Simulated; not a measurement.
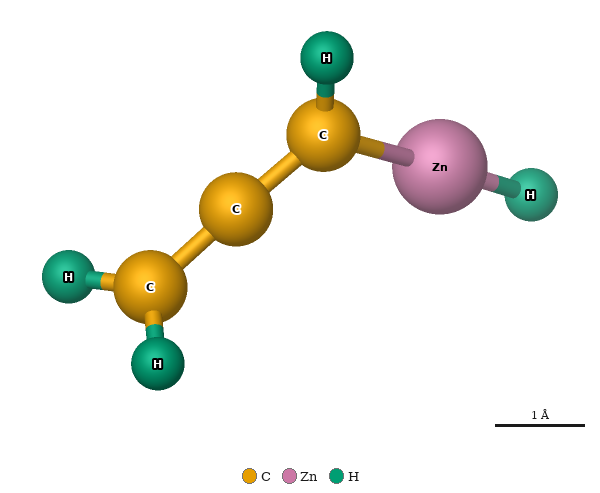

**Figure 1.** The input geometry (ball-and-stick view, seen at a tilt). Sticks mark near contacts. Bond lengths as drawn: C–C 1.30 to 1.31 Å, C–H 1.08 to 1.09 Å, C–Zn 1.93 Å and H–Zn 1.54 Å.

Run report: C3H4Zn, molecular dynamics

The run: molecular dynamics of C3H4Zn. Method and program: UKS PBE-d3bjatm/6-31G*.

The geometry comes from this level: PBE0-D4/def2-TZVP.

## Output
```
Functional definition: PBE
  name "PBE"
  cite "Perdew, Burke & Ernzerhof, Phys. Rev. Lett. 77, 3865 (1996) doi:10.1103/PhysRevLett.77.3865"
  parent pbe
  parameter kappa = 0.804
  parameter beta = 0.06672455060314922
  exchange = pbe_x(kappa = kappa, mu = beta*pi^2/3)
  correlation = pbe_c(beta = beta)
1051 factors; their error is unknown
mean field evaluation 1: about -51560.5375 eV, gradient 5.8e1 eV
mean field evaluation 2: about -51465.2242 eV, gradient 1.3e2 eV
mean field evaluation 4: about -51571.8009 eV, gradient 1.6e1 eV
mean field evaluation 8: about -51573.1172 eV, gradient 3.9e-1 eV
mean field evaluation 16: about -51573.0710 eV, gradient 5.3e-5 eV
mean field -51573.07096020 eV, -1895.2754003043 hartree, gradient 1.3e-5 eV, S^2 0.000000; 0 other end points of the search recorded, 0 dependent functions left out
the calculation of the forces begins
reference -51573.07100067 eV, -1895.2754017914 hartree; 26, 26 occupied and 63, 63 virtual orbitals, 1051 factors
md step     0: t =     0.00 fs  T =   437.5 K  F+E_penalty+E_count = -51573.21527503 eV  E_kin = 0.452410 eV  (32 SCF iters)
these checks for a lower state are left out or cut short: starts, cluster_reference, orbital_swaps, neighbouring_geometries, increment
1051 factors; their error is unknown
mean field -51573.05926615 eV, -1895.2749705559 hartree, gradient 1.4e-5 eV, S^2 0.000000; 0 other end points of the search recorded, 0 dependent functions left out
[... from here on the field's lines of each further geometry are left out, up to the last ...]
md step     1: t =     0.50 fs  T =   416.7 K  F+E_penalty+E_count = -51573.20359167 eV  E_kin = 0.430913 eV  (33 SCF iters)
md step     2: t =     1.00 fs  T =   380.7 K  F+E_penalty+E_count = -51573.18219531 eV  E_kin = 0.393701 eV  (32 SCF iters)
md step     3: t =     1.50 fs  T =   311.3 K  F+E_penalty+E_count = -51573.15866401 eV  E_kin = 0.321934 eV  (33 SCF iters)
md step     4: t =     2.00 fs  T =   302.2 K  F+E_penalty+E_count = -51573.13865793 eV  E_kin = 0.312483 eV  (33 SCF iters)
md step     5: t =     2.50 fs  T =   300.4 K  F+E_penalty+E_count = -51573.12381074 eV  E_kin = 0.310607 eV  (33 SCF iters)
md step     6: t =     3.00 fs  T =   303.4 K  F+E_penalty+E_count = -51573.11346998 eV  E_kin = 0.313733 eV  (33 SCF iters)
md step     7: t =     3.50 fs  T =   294.9 K  F+E_penalty+E_count = -51573.10532971 eV  E_kin = 0.304996 eV  (33 SCF iters)
md step     8: t =     4.00 fs  T =   312.8 K  F+E_penalty+E_count = -51573.09669229 eV  E_kin = 0.323485 eV  (33 SCF iters)
md step     9: t =     4.50 fs  T =   296.9 K  F+E_penalty+E_count = -51573.08460959 eV  E_kin = 0.306983 eV  (33 SCF iters)
md step    10: t =     5.00 fs  T =   314.8 K  F+E_penalty+E_count = -51573.06880313 eV  E_kin = 0.325483 eV  (32 SCF iters)
md step    11: t =     5.50 fs  T =   315.1 K  F+E_penalty+E_count = -51573.05225081 eV  E_kin = 0.325854 eV  (32 SCF iters)
md step    12: t =     6.00 fs  T =   306.8 K  F+E_penalty+E_count = -51573.03757494 eV  E_kin = 0.317295 eV  (33 SCF iters)
md step    13: t =     6.50 fs  T =   299.6 K  F+E_penalty+E_count = -51573.02750217 eV  E_kin = 0.309780 eV  (33 SCF iters)
md step    14: t =     7.00 fs  T =   286.3 K  F+E_penalty+E_count = -51573.02731376 eV  E_kin = 0.296097 eV  (32 SCF iters)
md step    15: t =     7.50 fs  T =   281.9 K  F+E_penalty+E_count = -51573.03892562 eV  E_kin = 0.291545 eV  (33 SCF iters)
md step    16: t =     8.00 fs  T =   291.8 K  F+E_penalty+E_count = -51573.05517293 eV  E_kin = 0.301771 eV  (33 SCF iters)
md step    17: t =     8.50 fs  T =   318.9 K  F+E_penalty+E_count = -51573.06920649 eV  E_kin = 0.329746 eV  (33 SCF iters)
md step    18: t =     9.00 fs  T =   347.5 K  F+E_penalty+E_count = -51573.08032518 eV  E_kin = 0.359373 eV  (34 SCF iters)
md step    19: t =     9.50 fs  T =   343.6 K  F+E_penalty+E_count = -51573.08760465 eV  E_kin = 0.355259 eV  (33 SCF iters)
the calculation of the forces begins
reference -51572.94455412 eV, -1895.2707549666 hartree; 26, 26 occupied and 63, 63 virtual orbitals, 1051 factors
1051 factors; their error is unknown
mean field evaluation 192: about -51572.9445 eV, gradient 6.5e-3 eV
mean field -51572.94451334 eV, -1895.2707534678 hartree, gradient 2.1e-5 eV, S^2 0.000000; 1 other end points of the search recorded, 0 dependent functions left out
the calculation of the forces begins
reference -51572.94455412 eV, -1895.2707549666 hartree; 26, 26 occupied and 63, 63 virtual orbitals, 1051 factors
md step    20: t =    10.00 fs  T =   349.8 K  F+E_penalty+E_count = -51573.08928090 eV  E_kin = 0.361698 eV  (33 SCF iters)
```

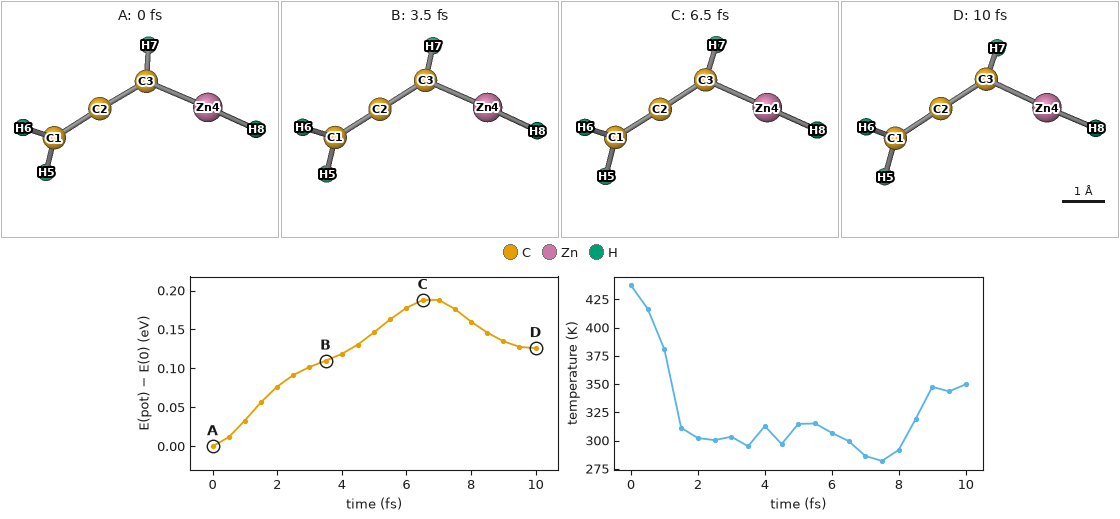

**Figure 2.** Frames of the molecular dynamics (ball-and-stick, seen at an oblique angle) above the curves, on which the letters mark them. The trajectory kept here has 21 frames over 10 fs. The temperature starts at 438 K, ranges from 282 to 438 K and averages 314 K over the second half. The potential energy ends 0.126 eV above its first value. After an unweighted best fit of the last frame on the first, the root-mean-square displacement is 0.10 Å.

```
Total energy: -51573.08932169 eV, -1895.2760750764 hartree
Atom 0 at    -0.512701     1.623678    -0.266101 Å, force     0.160100    -0.394082    -1.036175 eV/Å
Atom 1 at     0.291971     0.567816    -0.218847 Å, force    -0.932576     0.734264     0.766725 eV/Å
Atom 2 at     0.893927    -0.543982     0.119839 Å, force     0.170274    -1.011139    -0.831729 eV/Å
Atom 3 at    -0.122839    -2.120084     0.365947 Å, force     0.188042     0.363807     0.102639 eV/Å
Atom 4 at    -1.008610     1.970227    -1.186122 Å, force     0.165301    -0.207003     0.035067 eV/Å
Atom 5 at    -0.751312     2.204489     0.607275 Å, force     0.124976     0.389297     0.667462 eV/Å
Atom 6 at     1.953506    -0.702895    -0.117339 Å, force     0.253402     0.290265     0.289109 eV/Å
Atom 7 at    -0.909734    -3.393051     0.618804 Å, force    -0.129519    -0.165408     0.006901 eV/Å
Dipole moment:     0.038765    -0.025527    -0.035673 e Å
```

## Trajectory as extended XYZ (Å, eV, eV/Å), 12 of the 21 frames kept, from step=0 to step=20
```
8
Properties=species:S:1:pos:R:3:forces:R:3 step=0 time_fs=0.0 energy=-51573.21528 temperature=437.5
C    -0.4845    1.6657   -0.2840   -0.2625   0.4012  -0.0676
C     0.2327    0.5899   -0.1024   -0.0229   0.0641  -0.0112
C     0.8943   -0.5128    0.0840   -0.2935  -1.3748   0.2377
Zn   -0.1124   -2.1306    0.3666    0.4870   0.5317  -0.0934
H    -0.7880    1.9753   -1.2780   -0.1392   0.1669  -0.3318
H    -0.7798    2.2898    0.5522   -0.1366   0.2683   0.2583
H     1.9819   -0.4743    0.0726    0.3674  -0.1183   0.0186
H    -0.9441   -3.4028    0.5891    0.0003   0.0608  -0.0105
8
Properties=species:S:1:pos:R:3:forces:R:3 step=2 time_fs=1.0 energy=-51573.18220 temperature=380.7
C    -0.4830    1.6579   -0.2821   -0.7083   1.2045   0.6394
C     0.2349    0.5907   -0.1165    0.3402  -0.3774   0.2207
C     0.8968   -0.5083    0.0895   -0.8808  -1.5274   0.1651
Zn   -0.1130   -2.1293    0.3673    0.3170   0.3558  -0.0418
H    -0.8136    1.9636   -1.2576   -0.2582   0.2698  -0.6811
H    -0.7800    2.2998    0.5693    0.1150  -0.1909  -0.2640
H     1.9685   -0.5086    0.0491    0.9161  -0.0154   0.0117
H    -0.9645   -3.4171    0.5907    0.1590   0.2812  -0.0499
8
Properties=species:S:1:pos:R:3:forces:R:3 step=4 time_fs=2.0 energy=-51573.13866 temperature=302.2
C    -0.4825    1.6507   -0.2791   -1.0718   1.8026   0.9612
C     0.2368    0.5905   -0.1299    0.6321  -0.7122   0.4053
C     0.8972   -0.5047    0.0946   -0.9662  -1.6858   0.0995
Zn   -0.1133   -2.1283    0.3679    0.1874   0.2405   0.0042
H    -0.8388    1.9546   -1.2412   -0.3263   0.3195  -0.8388
H    -0.7814    2.3003    0.5845    0.2704  -0.4506  -0.5576
H     1.9645   -0.5402    0.0309    1.0079   0.0642   0.0051
H    -0.9789   -3.4268    0.5965    0.2665   0.4219  -0.0789
8
Properties=species:S:1:pos:R:3:forces:R:3 step=5 time_fs=2.5 energy=-51573.12381 temperature=300.4
C    -0.4825    1.6469   -0.2774   -1.2502   2.0490   0.9536
C     0.2380    0.5900   -0.1365    0.7530  -0.8429   0.4837
C     0.8970   -0.5035    0.0972   -0.7716  -1.7751   0.0543
Zn   -0.1135   -2.1279    0.3681    0.1361   0.1972   0.0265
H    -0.8520    1.9510   -1.2351   -0.3221   0.3091  -0.8228
H    -0.7833    2.2979    0.5893    0.3231  -0.5180  -0.6204
H     1.9677   -0.5553    0.0227    0.8269   0.1103   0.0163
H    -0.9836   -3.4303    0.6011    0.3049   0.4704  -0.0911
8
Properties=species:S:1:pos:R:3:forces:R:3 step=7 time_fs=3.5 energy=-51573.10533 temperature=294.9
C    -0.4831    1.6398   -0.2736   -1.5804   2.4312   0.6631
C     0.2412    0.5888   -0.1493    0.9531  -1.0640   0.6119
C     0.8959   -0.5031    0.1020   -0.0363  -1.9214  -0.0837
Zn   -0.1143   -2.1270    0.3684    0.0572   0.1217   0.0708
H    -0.8813    1.9463   -1.2266   -0.2310   0.2178  -0.6191
H    -0.7844    2.2920    0.5937    0.3819  -0.5576  -0.6101
H     1.9842   -0.5851    0.0040    0.0980   0.2319   0.0792
H    -0.9874   -3.4372    0.6102    0.3575   0.5403  -0.1121
8
Properties=species:S:1:pos:R:3:forces:R:3 step=9 time_fs=4.5 energy=-51573.08461 temperature=296.9
C    -0.4839    1.6341   -0.2692   -1.8695   2.6138  -0.0487
C     0.2451    0.5869   -0.1618    1.0858  -1.2021   0.7000
C     0.8944   -0.5050    0.1064    0.7330  -2.0311  -0.2519
Zn   -0.1155   -2.1259    0.3685    0.0026   0.0700   0.1085
H    -0.9116    1.9464   -1.2263   -0.0026   0.0338  -0.1370
H    -0.7807    2.2802    0.5936    0.3577  -0.4349  -0.4132
H     2.0048   -0.6164   -0.0121   -0.6830   0.3870   0.1670
H    -0.9868   -3.4400    0.6182    0.3761   0.5634  -0.1247
8
Properties=species:S:1:pos:R:3:forces:R:3 step=11 time_fs=5.5 energy=-51573.05225 temperature=315.1
C    -0.4860    1.6296   -0.2651   -1.9691   2.4840  -0.8670
C     0.2503    0.5846   -0.1745    1.0834  -1.2023   0.7564
C     0.8926   -0.5089    0.1111    1.2666  -2.0538  -0.4330
Zn   -0.1171   -2.1244    0.3688   -0.0364   0.0266   0.1376
H    -0.9375    1.9529   -1.2286    0.2406  -0.1608   0.3384
H    -0.7772    2.2612    0.5913    0.2730  -0.1780  -0.0616
H     2.0204   -0.6467   -0.0266   -1.2264   0.5295   0.2589
H    -0.9814   -3.4407    0.6252    0.3684   0.5548  -0.1297
8
Properties=species:S:1:pos:R:3:forces:R:3 step=13 time_fs=6.5 energy=-51573.02750 temperature=299.6
C    -0.4897    1.6258   -0.2625   -1.7968   2.0244  -1.5281
C     0.2573    0.5809   -0.1864    0.8727  -0.9749   0.7668
C     0.8911   -0.5147    0.1152    1.5357  -2.0224  -0.5983
Zn   -0.1187   -2.1235    0.3685   -0.0518   0.0197   0.1589
H    -0.9624    1.9598   -1.2261    0.4091  -0.3034   0.6147
H    -0.7703    2.2403    0.5887    0.1569   0.1404   0.3700
H     2.0250   -0.6732   -0.0444   -1.4531   0.6210   0.3408
H    -0.9735   -3.4358    0.6304    0.3272   0.4951  -0.1247
8
Properties=species:S:1:pos:R:3:forces:R:3 step=15 time_fs=7.5 energy=-51573.03893 temperature=281.9
C    -0.4949    1.6236   -0.2626   -1.3546   1.3190  -1.8134
C     0.2658    0.5763   -0.1969    0.4198  -0.4851   0.7486
C     0.8907   -0.5217    0.1186    1.5069  -1.9066  -0.7285
Zn   -0.1199   -2.1228    0.3682   -0.0121   0.0850   0.1582
H    -0.9817    1.9646   -1.2185    0.4525  -0.3599   0.6334
H    -0.7646    2.2236    0.5878    0.0802   0.3787   0.7004
H     2.0155   -0.6891   -0.0659   -1.3216   0.6160   0.4007
H    -0.9595   -3.4242    0.6303    0.2288   0.3527  -0.0993
8
Properties=species:S:1:pos:R:3:forces:R:3 step=16 time_fs=8.0 energy=-51573.05517 temperature=291.8
C    -0.4981    1.6234   -0.2630   -1.0426   0.8928  -1.8359
C     0.2707    0.5741   -0.2013    0.1503  -0.2109   0.7406
C     0.8911   -0.5259    0.1195    1.3548  -1.7819  -0.7750
Zn   -0.1205   -2.1223    0.3680    0.0104   0.1194   0.1535
H    -0.9882    1.9660   -1.2129    0.4240  -0.3511   0.5591
H    -0.7612    2.2167    0.5885    0.0496   0.4761   0.8324
H     2.0058   -0.6947   -0.0765   -1.1203   0.5818   0.4089
H    -0.9521   -3.4183    0.6288    0.1738   0.2737  -0.0835
8
Properties=species:S:1:pos:R:3:forces:R:3 step=18 time_fs=9.0 energy=-51573.08033 temperature=347.5
C    -0.5049    1.6232   -0.2640   -0.4237   0.1345  -1.6839
C     0.2813    0.5701   -0.2101   -0.4183   0.3392   0.7347
C     0.8925   -0.5345    0.1203    0.8776  -1.4846  -0.8278
Zn   -0.1218   -2.1212    0.3671    0.0807   0.2159   0.1340
H    -0.9995    1.9695   -1.2004    0.3351  -0.3159   0.3585
H    -0.7558    2.2071    0.5932    0.0413   0.5565   0.9430
H     1.9811   -0.7028   -0.0986   -0.5341   0.4685   0.3855
H    -0.9328   -3.4072    0.6229    0.0413   0.0859  -0.0441
8
Properties=species:S:1:pos:R:3:forces:R:3 step=20 time_fs=10.0 energy=-51573.08928 temperature=349.8
C    -0.5127    1.6237   -0.2661    0.1601  -0.3941  -1.0362
C     0.2920    0.5678   -0.2188   -0.9326   0.7343   0.7667
C     0.8939   -0.5440    0.1198    0.1703  -1.0111  -0.8317
Zn   -0.1228   -2.1201    0.3659    0.1880   0.3638   0.1026
H    -1.0086    1.9702   -1.1861    0.1653  -0.2070   0.0351
H    -0.7513    2.2045    0.6073    0.1250   0.3893   0.6675
H     1.9535   -0.7029   -0.1173    0.2534   0.2903   0.2891
H    -0.9097   -3.3931    0.6188   -0.1295  -0.1654   0.0069
```

The run was set up as follows.

## The input
```yaml
crystal:
  periodic: [false, false, false]
  atoms:
    - {symbol: C, position_ang: [-0.484470, 1.665671, -0.284038]}
    - {symbol: C, position_ang: [0.232721, 0.589887, -0.102393]}
    - {symbol: C, position_ang: [0.894269, -0.512796, 0.084031]}
    - {symbol: Zn, position_ang: [-0.112397, -2.130647, 0.366569]}
    - {symbol: H, position_ang: [-0.788024, 1.975268, -1.278046]}
    - {symbol: H, position_ang: [-0.779845, 2.289764, 0.552207]}
    - {symbol: H, position_ang: [1.981889, -0.474287, 0.072565]}
    - {symbol: H, position_ang: [-0.944144, -3.402850, 0.589095]}
basis:
  gaussian: {orbitals: "6-31G*"}
magnetization: {spin_polarized: true, initial_magnetization: 0}
hamiltonian: {xc: {name: PBE}, dispersion: d3bjatm}
md: {timestep: 0.5 fs, n_steps: 20, ensemble: nvt_langevin, temperature: 500, initial_velocities: maxwell_boltzmann, friction: 0.01, seed: 106}
```

Command:
```bash
dft run in.yaml --threads 2 --pin off --events-out ev --progress --plain --max-ram 4352MiB
```

## Key numbers

| quantity | value |
| --- | --- |
| outcome | finished |
| mean temperature over the second half | 314 K |
| trajectory | 20 steps, 10 fs |
| ensemble | nvt_langevin |
| temperature in the input | 500 K |
| time step | 0.5 fs |
| potential energy (last step) | −51573.0893 eV |
| mean-field energy (last step) | −51572.9446 eV |
| dispersion energy (last step) | −0.1448 eV |
| SCF solution under orbital rotations (last step) | stable |
| largest force (length of the vector) (last step) | 1.413 eV/Å |
| dipole moment (last step) | 0.28 D |
| hardware | 2 threads of AMD EPYC, 23 GiB of memory available, shared host |
| wall time | 43 s (CPU time 82 s) |
| peak memory | 0.4 GiB |

So short a trajectory is not equilibrated. The logged temperature at the start can lie below the typed one, since it is counted over all degrees of freedom. The mean temperature stays far from the 500 K of the thermostat over the second half: the run isn't equilibrated.
